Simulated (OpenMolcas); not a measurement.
Multiconfigurational calculation, with input and output: Fe³⁺

System: Fe³⁺, among 2 point charges of −2.5 e at 1.95 Å, linear (D∞h), whose field is part of the energies.
Method: state-averaged SS-CASPT2, IPEA shift 0.25, imaginary shift 0.1 hartree, closed shells 3s 3p correlated, active space 5 electrons in the shell 3d, basis ANO-RCC-VDZP, DKH2 scalar Hamiltonian, spin-orbit coupling by RASSI with atomic mean-field integrals (OpenMolcas).

### Results in brief

| quantity | value |
| --- | --- |
| outcome | converged |
| energy of the lowest spin-free term | −1273.82573 hartree |
| energy of the lowest spin-orbit level | −1273.82588 hartree |
| CASPT2 correlation energy | −0.2643 hartree |
| largest spread among components of a term | 14.0 cm⁻¹ |
| lowest reference weight | 0.949 |
| hardware | 1 thread of Arm Neoverse V1, 24 GiB of memory available, shared host |
| wall time | 7.5 s |
| peak memory | 0.35 GiB |

### Notes

Limits: point charges lack covalency, field too small at true ligand charges; small active space favours high spin, ground spin may be wrong.

### Input file
```
&GATEWAY
Coord
1

Fe 0.0 0.0 0.0
Basis=ANO-RCC-VDZP
Group=XYZ
NoMove
AngMom=0.0 0.0 0.0
AMFI
XField
1 Angstrom 0
0.000000 0.000000 1.950000 -2.500000
&SEWARD
&RASSCF
FileOrb=start.orb
Symmetry=1
Spin=6
nActEl=5 0 0
Inactive=3 6
Ras2=5 0
CIRoot=1 1 1
SDav=1
CIMx=300
Iter=120 100
PrWF=0.3
OrbListing=Nothing
MaxOrb=0
>>> COPY $Project.JobIph JOB001
&RASSCF
FileOrb=start.orb
Symmetry=1
Spin=4
nActEl=5 0 0
Inactive=3 6
Ras2=5 0
CIRoot=24 24 1
SDav=24
CIMx=300
Iter=120 100
PrWF=0.3
OrbListing=Nothing
MaxOrb=0
>>> COPY $Project.JobIph JOB002
&RASSCF
FileOrb=start.orb
Symmetry=1
Spin=2
nActEl=5 0 0
Inactive=3 6
Ras2=5 0
CIRoot=75 75 1
SDav=75
CIMx=300
Iter=120 100
PrWF=0.3
OrbListing=Nothing
MaxOrb=0
>>> COPY $Project.JobIph JOB003
&RASSI
NrOfJobIphs=3 1 24 75
1
1 2 3 4 5 6 7 8 9 10 11 12 13 14 15 16 17 18 19 20 21 22 23 24
1 2 3 4 5 6 7 8 9 10 11 12 13 14 15 16 17 18 19 20 21 22 23 24 25 26 27
28 29 30 31 32 33 34 35 36 37 38 39 40 41 42 43 44 45 46 47 48 49 50 51
52 53 54 55 56 57 58 59 60 61 62 63 64 65 66 67 68 69 70 71 72 73 74 75
IphNames
JOB001
JOB002
JOB003
EJob
SpinOrbit
DIPRint=1.0
SOCoupling=1000.0
Subsets=2
Property=9
'ANGMOM' 1 'ANGMOM' 2 'ANGMOM' 3 'MLTPL  1' 1 'MLTPL  1' 2 'MLTPL  1' 3
'AMFI' 1 'AMFI' 2 'AMFI' 3
SOProperty=3
'ANGMOM' 1 'ANGMOM' 2 'ANGMOM' 3
>>> COPY JOB001 $Project.JobIph
&CASPT2
Multistate=1 1
Frozen=2 3
IPEA=0.25
Imaginary=0.1
MaxIter=60
WThr=0.0 0.3 0.05
PrWF=0.5
NoMix
>>> COPY JOB002 $Project.JobIph
&CASPT2
Multistate=24 1 2 3 4 5 6 7 8 9 10 11 12 13 14 15 16 17 18 19 20 21 22
23 24
NoMult
Frozen=2 3
IPEA=0.25
Imaginary=0.1
MaxIter=60
WThr=0.0 0.3 0.05
PrWF=0.5
NoMix
>>> COPY JOB003 $Project.JobIph
&CASPT2
Multistate=75 1 2 3 4 5 6 7 8 9 10 11 12 13 14 15 16 17 18 19 20 21 22
23 24 25 26 27 28 29 30 31 32 33 34 35 36 37 38 39 40 41 42 43 44 45 46
47 48 49 50 51 52 53 54 55 56 57 58 59 60 61 62 63 64 65 66 67 68 69 70
71 72 73 74 75
NoMult
Frozen=2 3
IPEA=0.25
Imaginary=0.1
MaxIter=60
WThr=0.0 0.3 0.05
PrWF=0.5
NoMix
```

The file start.orb holds starting orbitals from an earlier step. A driver script formed the levels outside the program, from RASSI's spin-orbit matrix and the CASPT2 energies (for multi-state variants, the effective Hamiltonian), averaged over the components of each term or state. The log and the time are those of the CASPT2 step.

Launched with:
```bash
OMP_NUM_THREADS=1 MOLCAS_MEM=1689 MOLCAS_PROJECT=a pymolcas a.inp > a.log  # once for each step of the input, in one work folder
```

### Output (extracts)
```
--- CASPT2 ---
Orbital specifications:
      -----------------------

      Symmetry species                           1   2
                                                ag  au
      Frozen orbitals                            2   3
      Inactive orbitals                          1   3
      Active orbitals                            5   0
      Secondary orbitals                         7  13
      Deleted orbitals                           0   0
      Number of basis functions                 15  19
Type of calculation                        SS-CASPT2
      Fock operator                              state-specific
      IPEA shift                                 0.25
      Real shift                                 0.00
      Imaginary shift                            0.10
      The input orbitals will be transformed to quasi-canonical
Reference energy:       -1273.5614427499
      E2 (Non-variational):      -0.2642090244
      Shift correction:          -0.0000804800
      E2 (Variational):          -0.2642895044
      Total energy:           -1273.8257322543
      Residual norm:              0.0000000914
      Reference weight:           0.96072
      Contributions to the CASPT2 correlation energy
      Active & Virtual Only:         -0.0523557465
      One Inactive Excited:          -0.1358772763
      Two Inactive Excited:          -0.0759760016
::    CASPT2 Root  1     Total energy:  -1273.82573225
--- CASPT2 ---
Orbital specifications:
      -----------------------

      Symmetry species                           1   2
                                                ag  au
      Frozen orbitals                            2   3
      Inactive orbitals                          1   3
      Active orbitals                            5   0
      Secondary orbitals                         7  13
      Deleted orbitals                           0   0
      Number of basis functions                 15  19
Type of calculation                        SS-CASPT2
      Fock operator                              state-specific
      IPEA shift                                 0.25
      Real shift                                 0.00
      Imaginary shift                            0.10
      The input orbitals will be transformed to quasi-canonical
Reference energy:       -1273.4120359821
      E2 (Non-variational):      -0.2774703145
      Shift correction:          -0.0000894302
      E2 (Variational):          -0.2775597448
      Total energy:           -1273.6895957269
      Residual norm:              0.0000001943
      Reference weight:           0.95801
      Contributions to the CASPT2 correlation energy
      Active & Virtual Only:         -0.0580924777
      One Inactive Excited:          -0.1419189635
      Two Inactive Excited:          -0.0774588732
Reference energy:       -1273.4120359821
      E2 (Non-variational):      -0.2774656397
      Shift correction:          -0.0000894174
      E2 (Variational):          -0.2775550571
      Total energy:           -1273.6895910392
      Residual norm:              0.0000001931
      Reference weight:           0.95801
      Contributions to the CASPT2 correlation energy
      Active & Virtual Only:         -0.0580925499
      One Inactive Excited:          -0.1419142058
      Two Inactive Excited:          -0.0774588839
::    CASPT2 Root  1     Total energy:  -1273.68959573
::    CASPT2 Root  2     Total energy:  -1273.68959104
::    CASPT2 Root  3     Total energy:  -1273.68805491
::    CASPT2 Root  4     Total energy:  -1273.68805492
::    CASPT2 Root  5     Total energy:  -1273.67769283
::    CASPT2 Root  6     Total energy:  -1273.67769283
::    CASPT2 Root  7     Total energy:  -1273.67277957
::    CASPT2 Root  8     Total energy:  -1273.67278178
::    CASPT2 Root  9     Total energy:  -1273.67447537
::    CASPT2 Root 10     Total energy:  -1273.67447536
::    CASPT2 Root 11     Total energy:  -1273.66622233
::    CASPT2 Root 12     Total energy:  -1273.65804094
::    CASPT2 Root 13     Total energy:  -1273.64877272
::    CASPT2 Root 14     Total energy:  -1273.64877272
::    CASPT2 Root 15     Total energy:  -1273.64105835
::    CASPT2 Root 16     Total energy:  -1273.61554148
::    CASPT2 Root 17     Total energy:  -1273.61554147
::    CASPT2 Root 18     Total energy:  -1273.56757274
::    CASPT2 Root 19     Total energy:  -1273.54952745
::    CASPT2 Root 20     Total energy:  -1273.54952745
::    CASPT2 Root 21     Total energy:  -1273.54852550
::    CASPT2 Root 22     Total energy:  -1273.54852550
::    CASPT2 Root 23     Total energy:  -1273.52379721
::    CASPT2 Root 24     Total energy:  -1273.52379382
--- CASPT2 ---
Orbital specifications:
      -----------------------

      Symmetry species                           1   2
                                                ag  au
      Frozen orbitals                            2   3
      Inactive orbitals                          1   3
      Active orbitals                            5   0
      Secondary orbitals                         7  13
      Deleted orbitals                           0   0
      Number of basis functions                 15  19
Type of calculation                        SS-CASPT2
      Fock operator                              state-specific
      IPEA shift                                 0.25
      Real shift                                 0.00
      Imaginary shift                            0.10
      The input orbitals will be transformed to quasi-canonical
Reference energy:       -1273.3326034722
      E2 (Non-variational):      -0.2785361483
      Shift correction:          -0.0000955548
      E2 (Variational):          -0.2786317031
      Total energy:           -1273.6112351754
      Residual norm:              0.0000001915
      Reference weight:           0.95732
      Contributions to the CASPT2 correlation energy
      Active & Virtual Only:         -0.0561627570
      One Inactive Excited:          -0.1506689356
      Two Inactive Excited:          -0.0717044558
Reference energy:       -1273.3326034722
      E2 (Non-variational):      -0.2785326903
      Shift correction:          -0.0000955300
      E2 (Variational):          -0.2786282203
      Total energy:           -1273.6112316926
      Residual norm:              0.0000001916
      Reference weight:           0.95732
      Contributions to the CASPT2 correlation energy
      Active & Virtual Only:         -0.0561612315
      One Inactive Excited:          -0.1506669225
      Two Inactive Excited:          -0.0717045363
::    CASPT2 Root  1     Total energy:  -1273.61123518
::    CASPT2 Root  2     Total energy:  -1273.61123169
::    CASPT2 Root  3     Total energy:  -1273.61071546
::    CASPT2 Root  4     Total energy:  -1273.61020678
::    CASPT2 Root  5     Total energy:  -1273.61020678
::    CASPT2 Root  6     Total energy:  -1273.60775444
::    CASPT2 Root  7     Total energy:  -1273.60775459
::    CASPT2 Root  8     Total energy:  -1273.60745004
::    CASPT2 Root  9     Total energy:  -1273.60741691
::    CASPT2 Root 10     Total energy:  -1273.60258541
::    CASPT2 Root 11     Total energy:  -1273.60258542
::    CASPT2 Root 12     Total energy:  -1273.59947769
::    CASPT2 Root 13     Total energy:  -1273.59947769
::    CASPT2 Root 14     Total energy:  -1273.60040047
::    CASPT2 Root 15     Total energy:  -1273.60043883
::    CASPT2 Root 16     Total energy:  -1273.60224524
::    CASPT2 Root 17     Total energy:  -1273.60224524
::    CASPT2 Root 18     Total energy:  -1273.60045024
::    CASPT2 Root 19     Total energy:  -1273.59556516
::    CASPT2 Root 20     Total energy:  -1273.59556554
::    CASPT2 Root 21     Total energy:  -1273.58815001
::    CASPT2 Root 22     Total energy:  -1273.58815001
::    CASPT2 Root 23     Total energy:  -1273.59154587
::    CASPT2 Root 24     Total energy:  -1273.58796344
::    CASPT2 Root 25     Total energy:  -1273.58797061
::    CASPT2 Root 26     Total energy:  -1273.58072438
::    CASPT2 Root 27     Total energy:  -1273.58072488
::    CASPT2 Root 28     Total energy:  -1273.57972769
::    CASPT2 Root 29     Total energy:  -1273.57972854
::    CASPT2 Root 30     Total energy:  -1273.57399127
```

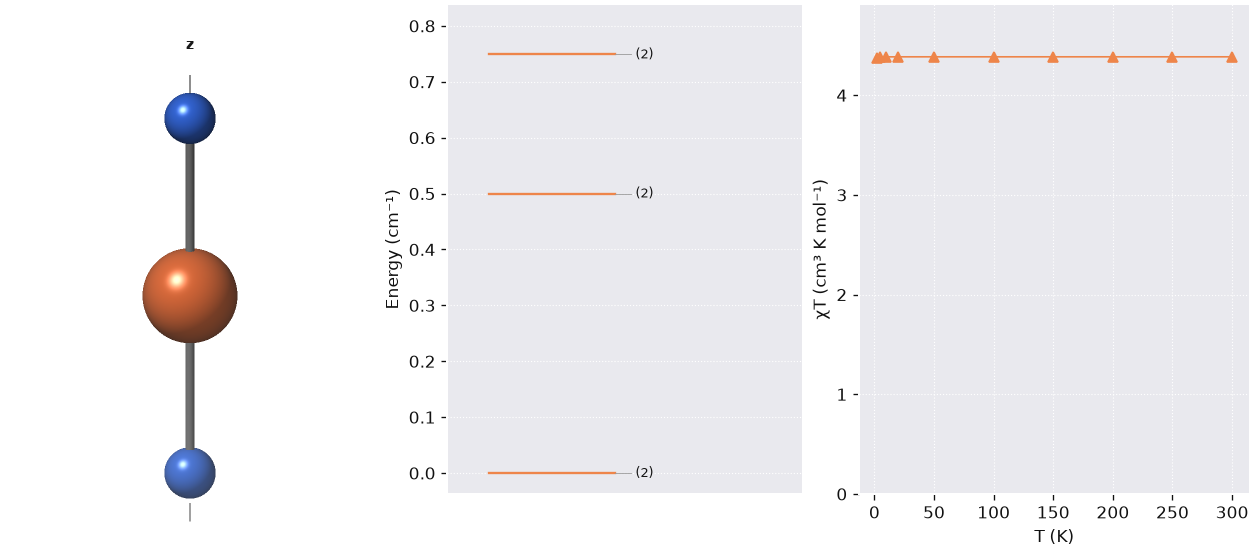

**Figure 1.** Fe³⁺ (3d⁵) among 2 point charges of −2.5 e at 1.95 Å, arranged as: linear (D∞h), with its levels and susceptibility. Labels give the representation in O, Td, D4 or D3 as the site allows (double group for half-integer spin) where it could be assigned and, in brackets, the degeneracy; spin-free states, where drawn, share the zero of the spin-orbit levels. Powder susceptibility by Van Vleck's formula. The ground level is a Kramers doublet, 100 % from states of spin multiplicity 6. Its principal g values are 0.00, 0.00 and 10.01, easy-axis. The next level lies at 0.50 cm⁻¹. χT is 4.37 cm³ K mol⁻¹ at 2 K and 4.39 at 300 K, an effective moment of 5.92 μB.
